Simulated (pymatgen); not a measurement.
# Powder pattern of Ca₃PbO

Ca₃PbO (space group Pm3̄m, No. 221), a = 4.847 Å. The X-ray powder pattern was calculated from the crystal structure from 0° to 120° for Cu Kα radiation (1.5418 Å) (kinematic theory, neutral, spherical atoms, B factors of 0.6 to 0.8 Å²). Lines under 0.5 % of the strongest are left out.

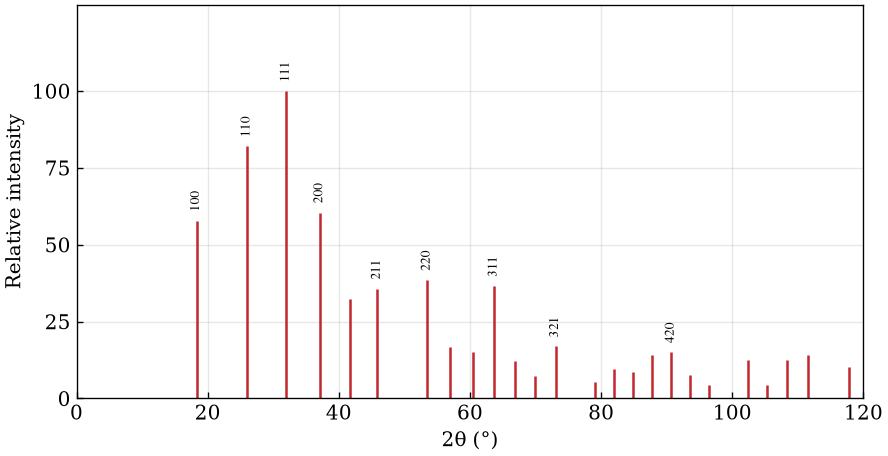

The highest line, (111), stands at 2θ = 31.98° (d = 2.798 Å). The next strongest, (110) at 26.00°, reaches 82 % of it. Eight lines reach a fifth of the strongest: (100), (110), (111), (200), (210), (211), (220) and (311). Towards low angles the pattern ends with (100) at 18.30°, from planes 4.847 Å apart.

The run (pymatgen, X-ray powder pattern, Ca3PbO) took 1.5 s on 1 thread of Arm Neoverse V2, shared host.
